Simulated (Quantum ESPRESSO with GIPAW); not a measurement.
# Parts of the ¹⁹F shielding in CsCOF₃

CsCOF₃, monoclinic, space group P2₁/c (No. 14). Shieldings were computed by the GIPAW method with PBEsol in Quantum ESPRESSO, after the atoms had been relaxed in the given cell. The method adds up four parts: the currents of the core electrons, of the valence electrons as smooth waves, and two corrections for what these waves miss close to the nucleus, one diamagnetic and one paramagnetic.

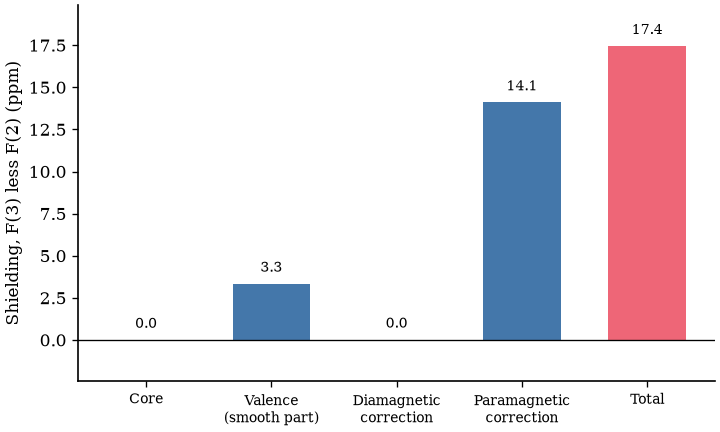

| site | neighbours | core | valence | diamagnetic corr. | paramagnetic corr. | shielding (ppm) |
| --- | --- | --- | --- | --- | --- | --- |
| F(2) | one C and three Cs at 1.45 to 3.21 Å | 305.8 | 62.8 | 42.8 | −268.4 | 143.0 |
| F(1) | one C and three Cs at 1.43 to 3.38 Å | 305.8 | 65.1 | 42.8 | −258.2 | 155.6 |
| F(3) | one C and two Cs at 1.41 to 3.51 Å | 305.8 | 66.1 | 42.8 | −254.3 | 160.5 |

F(3) is shielded by 17.4 ppm more than F(2). Most of this, 14.1 ppm, comes from the paramagnetic correction. The core part is that of the free atom and so the same on both. Paramagnetic currents need empty states that the field can mix in, so they answer to bonding far more than diamagnetic ones do. Whether CsCOF₃ takes this structure at room conditions isn't tested here.

Wall times in the study that this comes from, which may hold more runs than are used here (PBEsol, CsCOF3, 24 atoms, k-mesh 3×2×2, cutoff 55 Ry), all on 8 MPI ranks of Arm Neoverse N1, shared host:

| program | run | wall time |
| --- | --- | --- |
| Quantum ESPRESSO's pw.x | SCF | 4 min |
| Quantum ESPRESSO's gipaw.x | NMR shieldings | 29 min |

Each time is that of one step. Some steps read the files of earlier runs, which need not all be listed here.

[This study's Quantum ESPRESSO runs used a patched development version (8.0dev).]
